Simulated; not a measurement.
# Run report: Ti, single-point calculation

Ti (P6₃/mmc, 8 atoms in the cell), computed with DFT PBE, scalar-relativistic, plane waves, PAW, no spin polarisation.

The structure derives from an entry of the Crystallography Open Database. It belongs to a series of runs on one base structure; here: the host in the larger cell, on the changed cell's mesh. Figures and captions count atoms from 1; the log counts them from 0 in places.

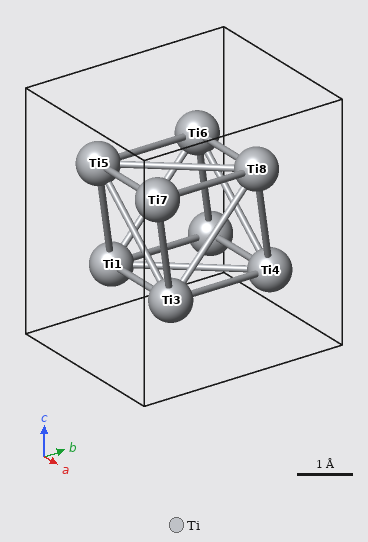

The structure as given in the input (ball-and-stick view of the cell of the calculation, seen slightly off an axis; atoms are numbered from 1 in the order of the input). Near neighbours in the crystal (not all of them lie inside the picture): Ti has 12 Ti at 2.88 to 2.94 Å.

**Input**
```yaml
crystal:
  lattice:
    - [5.8749806568, 0.0, 0.0]
    - [-2.9374903284, 5.0878824955, 0.0]
    - [0.0, 0.0, 4.656406368]
  atoms:
    - { symbol: Ti, position: [0.1666666667, 0.3333333333, 0.25] }
    - { symbol: Ti, position: [0.1666666667, 0.8333333333, 0.25] }
    - { symbol: Ti, position: [0.6666666667, 0.3333333333, 0.25] }
    - { symbol: Ti, position: [0.6666666667, 0.8333333333, 0.25] }
    - { symbol: Ti, position: [0.3333333333, 0.1666666667, 0.75] }
    - { symbol: Ti, position: [0.3333333333, 0.6666666667, 0.75] }
    - { symbol: Ti, position: [0.8333333333, 0.1666666667, 0.75] }
    - { symbol: Ti, position: [0.8333333333, 0.6666666667, 0.75] }
basis:
  ecutwfc: 420
kpoints:
  mp_grid: { grid: [6, 6, 6] }
hamiltonian:
  xc: pbe
scf:
  occupations: { method: gaussian, width: 0.1 }
output:
  forces: true
  stress: true
  eigenvalues: true
```

Machine: 2 threads of AMD EPYC (Zen 3), 24 GiB of memory available, shared host.

Launched with:
```bash
dft run input.yaml --threads 2 --pin off --max-ram 5120MiB --backend cpu --events-out ev --progress --plain --runs-dir out
```

**The program's output**
```
Engine: dft, x86_64-unknown-linux-gnu
Pseudopotentials: kind: paw
Pseudopotential: Ti, paw, valence charge 12, recommended cutoff 420 eV (normal), Ti.paw
Functional definition: PBE
  parameter kappa = 0.804
  parameter beta = 0.06672455060314922
  exchange = pbe_x(kappa = kappa, mu = beta*pi^2/3)
  correlation = pbe_c(beta = beta)
Crystal: 8 atoms, lattice volume = 139.186 Å³
Basis set: ecut = 420 eV, 2739 PW (Γ), exchange–correlation on 80×80×64 points (8 copies of the dense FFT grid, shifted against one another)
Bands: 58, of which v1, the nominal top of the filled ones, is band 48 counted from 1 (47 counted from 0)
Symmetry: 96 space group operations
Space group: P63/mmc (ITA 194), of the structure as read, at distance tolerance 5.2e-5 Å
k-points: 28 of 216
Non-local potential: Ti, projectors of the file, l = 0: 3, l = 1: 2, l = 2: 3, l = 3: 1
PAW form: soft (Blöchl's): semilocal exchange-correlation on the pseudo side does not see the compensation charge
PAW one-centre angular grid: Ti, 590 points (default); XC on 64 Gauss nodes
Initial density: superposition of atomic densities (neutral atoms: chi_scale 0, normalization atom), corrected by the library's trained network
Initial wavefunctions: pseudopotential atomic-orbital guess
Functional: x = pbe(κ = 0.804, μ = 0.2195149727645171), c = pbe(β = 0.06672455060314922)
SCF iter   1: F=—  HF=-19997.353890 eV  |F-HF|=—  |Δ(HF+E_count)|=         —  Δρ=4.50e-3  dr2=1.13e-2  ethr=1.77e-3  ⟨swp⟩=5.6  Hψ=6171  notcnv=0
preconditioner: auto → Kerker (q_TF=auto, 2.565 Å⁻¹)  [metal: Δε(μ)=0.008 eV  Ē_g=2.374 eV  σ=0.100 eV  W_gap=0.05  n_scr=44 (ndim 8)  ℏωp=17.8 eV  f_vac=0.000  D(μ)=8.42/eV (n_scr^D=82)]
SCF iter   2: F=—  HF=-19997.352117 eV  |F-HF|=—  |Δ(HF+E_count)|=   1.77e-3  Δρ=2.64e-3  dr2=5.22e-3  ethr=1.18e-5  ⟨swp⟩=2.4  Hψ=2460  notcnv=0
SCF iter   3: F=—  HF=-19997.352545 eV  |F-HF|=—  |Δ(HF+E_count)|=   4.28e-4  Δρ=6.33e-4  dr2=3.26e-4  ethr=5.44e-6  ⟨swp⟩=2.8  Hψ=3152  notcnv=0
SCF iter   4: F=—  HF=-19997.352466 eV  |F-HF|=—  |Δ(HF+E_count)|=   7.86e-5  Δρ=1.94e-4  dr2=3.05e-5  ethr=3.39e-7  ⟨swp⟩=2.1  Hψ=2710  notcnv=0
SCF iter   5: F=—  HF=-19997.352479 eV  |F-HF|=—  |Δ(HF+E_count)|=   1.22e-5  Δρ=5.52e-5  dr2=3.31e-6  ethr=3.18e-8  ⟨swp⟩=1.1  Hψ=1598  notcnv=0
SCF iter   6: F=—  HF=-19997.352479 eV  |F-HF|=—  |Δ(HF+E_count)|=   3.13e-7  Δρ=9.19e-6  dr2=1.10e-7  ethr=3.45e-9  ⟨swp⟩=1.7  Hψ=1723  notcnv=0
SCF iter   7: F=-19997.352479 eV  HF=-19997.352479 eV  |F-HF|=5.60e-10  |Δ(HF+E_count)|=   3.47e-9  Δρ=1.14e-6  dr2=1.62e-9  ethr=1.04e-10  ⟨swp⟩=8.3  Hψ=5222  notcnv=0
SCF 1 converged in 7 iterations: F = -19997.352479 eV  dr2 = 1.62e-9
  greatest PAW one-centre occupation: 0.999 electrons in one spin orbital (limit 2), on the Ti atom at site 7 (counted from 0), in its partial waves of l = 0
```

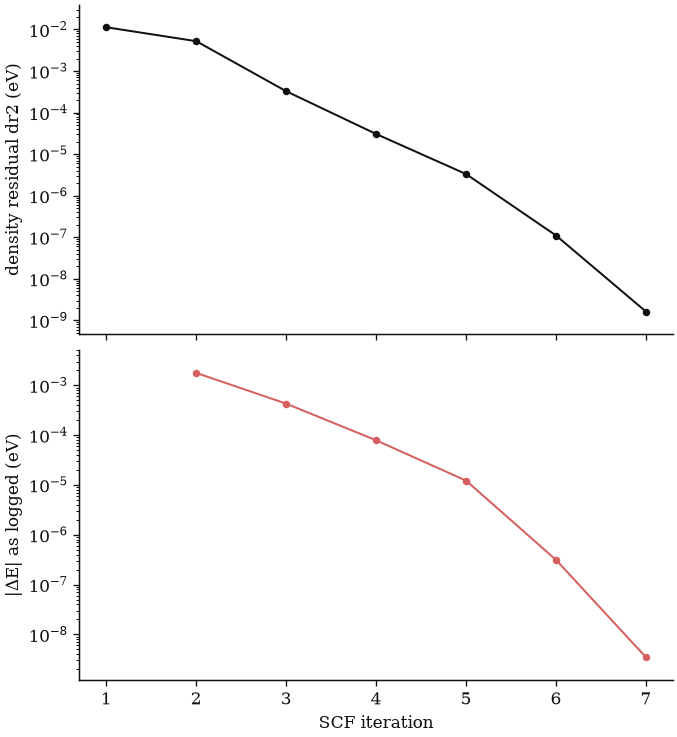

Convergence of the self-consistent field: density residual dr2 and size of the energy change against the SCF iteration. The residual falls at every step.

```
SCF converged after 7 iterations
Free energy (F): -19997.352479 eV
Harris-Foulkes:  -19997.352479 eV  (|F-HF|=5.60e-10)
Internal energy: -19997.310415 eV  (E = F + TS)
E sigma→0 (E₀):  -19997.331447 eV
Entropy (-TS):   -0.042064 eV (-5.258 meV/atom)
Fermi energy:    13.378602 eV
--- Per-component energies (eV) ---
  E_band       = -1262.366835
  E_kinetic    = 2178.526557
  E_local      = -6509.855756  (includes V_loc(G=0)·N_el)
  E_nonlocal   = 64.219106
  E_hartree    = 2673.370364
  E_xc         = -779.663511
  E_vxc        = -975.388921  (∫ρ·V_xc dr)
  E_paw        = -8380.387910  (= ΣΔE_a)
  E_vpaw       = -1366.611556  (= ΣTr[D̂ρ^β])
  E_aug_tail   = 0.000924  (compensation charges beyond the density's cutoff)
  E_ewald      = -9243.520190
  E_smearing   = -0.042064  (= −TS)
  E_closure    = 0.000000  (closes the sum)
  Σ components = -19997.352479   (vs F -19997.352479, Δ=0.00e0)
--- Forces (eV/Å), atoms counted from 1 ---
  atom   1  Ti     0.00000000    -0.00000000    -0.00000000
  atom   2  Ti     0.00000000    -0.00000000    -0.00000000
  atom   3  Ti     0.00000000    -0.00000000     0.00000000
  atom   4  Ti     0.00000000    -0.00000000     0.00000000
  atom   5  Ti     0.00000000     0.00000000    -0.00000000
  atom   6  Ti     0.00000000     0.00000000    -0.00000000
  atom   7  Ti     0.00000000     0.00000000     0.00000000
  atom   8  Ti     0.00000000     0.00000000     0.00000000
  max |Σ_I F_I| component: 3.70e-17 eV/Å
--- Stress (GPa, compression-positive) ---
       -0.049330       0.000000       0.000000
        0.000000      -0.049330       0.000000
        0.000000      -0.000000      -0.034075
  P = ⅓ Tr σ = -0.0442 GPa (-0.442 kbar)
--- Band table (eV; the first three rows and the last of 28) ---
  k-point 0: bands = ["-43.4621", "-43.3442", "-43.3442", "-43.3442", "-43.3253", "-43.2998", "-43.2998", "-43.2998", "-20.0652", "-19.8980", "-19.8980", "-19.8980", "-19.7752", "-19.7752", "-19.7752", "-19.7595", "-19.7595", "-19.7595", "-19.5671", "-19.5671", "-19.5671", "-19.5325", "-19.5325", "-19.5325", "-19.4246", "-19.4246", "-19.3961", "-19.3961", "-19.3961", "-19.3584", "-19.3242", "-19.3242", "7.1728", "10.6747", "11.0187", "11.0187", "11.0187", "11.2002", "11.2002", "11.2002", "11.5113", "11.5113", "11.5113", "12.7245", "12.7245", "12.7245", "13.8430", "13.8430", "13.8430", "13.9811", "13.9811", "13.9811", "14.1037", "14.1322", "14.1322", "14.2398", "14.5293", "14.5293"]
  k-point 1: bands = ["-43.4531", "-43.3413", "-43.3413", "-43.3413", "-43.3346", "-43.3028", "-43.3028", "-43.3028", "-20.0196", "-19.9399", "-19.9399", "-19.9399", "-19.8207", "-19.8207", "-19.8207", "-19.6934", "-19.6934", "-19.6934", "-19.5558", "-19.5558", "-19.5558", "-19.5097", "-19.5097", "-19.5097", "-19.4179", "-19.4179", "-19.4077", "-19.4077", "-19.4077", "-19.4076", "-19.3310", "-19.3310", "7.4053", "10.5437", "10.7877", "10.7877", "10.7877", "11.2229", "11.2229", "11.2229", "11.9620", "11.9620", "11.9620", "12.4358", "12.4358", "12.4358", "13.7518", "13.9928", "13.9928", "13.9928", "14.0384", "14.0384", "14.1123", "14.4048", "14.4048", "14.4048", "14.4093", "14.4093"]
  k-point 2: bands = ["-43.4283", "-43.3599", "-43.3331", "-43.3331", "-43.3331", "-43.3109", "-43.3109", "-43.3109", "-19.9755", "-19.9755", "-19.9755", "-19.9022", "-19.9022", "-19.9022", "-19.8938", "-19.5923", "-19.5923", "-19.5923", "-19.5407", "-19.5248", "-19.5248", "-19.5248", "-19.4907", "-19.4907", "-19.4907", "-19.4393", "-19.4393", "-19.4393", "-19.3996", "-19.3996", "-19.3494", "-19.3494", "8.0652", "9.9864", "10.6755", "10.6755", "10.6755", "11.1032", "11.1032", "11.1032", "12.2976", "12.2976", "12.2976", "12.5328", "12.5328", "12.5328", "13.3488", "13.7875", "13.9624", "13.9624", "14.2543", "14.2543", "14.2722", "14.2722", "14.2722", "14.4260", "14.4260", "14.4260"]
  k-point 27: bands = ["-43.3492", "-43.3492", "-43.3492", "-43.3492", "-43.3492", "-43.3492", "-43.3129", "-43.3129", "-19.8788", "-19.8788", "-19.8173", "-19.8173", "-19.8173", "-19.8173", "-19.8173", "-19.8173", "-19.6953", "-19.6953", "-19.5195", "-19.5195", "-19.5195", "-19.5195", "-19.5195", "-19.5195", "-19.4531", "-19.4531", "-19.4437", "-19.4437", "-19.4437", "-19.4437", "-19.4437", "-19.4437", "10.5351", "10.5351", "10.5351", "10.5351", "10.5351", "10.5351", "12.1129", "12.1129", "12.2840", "12.2840", "12.8020", "12.8020", "12.8020", "12.8020", "12.8020", "12.8020", "13.1326", "13.1326", "13.5335", "13.5335", "13.5335", "13.5335", "13.5335", "13.5335", "14.8470", "14.8470"]
```

**Key numbers**

```json
{"quantity": "outcome", "value": "converged"}
{"quantity": "space group (tolerance 0.01 Å)", "value": "P6₃/mmc (194)"}
{"quantity": "electrons treated", "value": "96"}
{"quantity": "free energy", "value": "−19997.3525 eV"}
{"quantity": "Fermi energy", "value": "13.379 eV"}
{"quantity": "gap on the k-point mesh", "value": "none (metallic)"}
{"quantity": "pressure", "value": "−0.04 GPa"}
{"quantity": "largest force (length of the vector)", "value": "under 0.001 eV/Å"}
{"quantity": "wall time", "value": "5.3 s (CPU time 10 s)"}
{"quantity": "peak memory", "value": "0.57 GiB"}
```
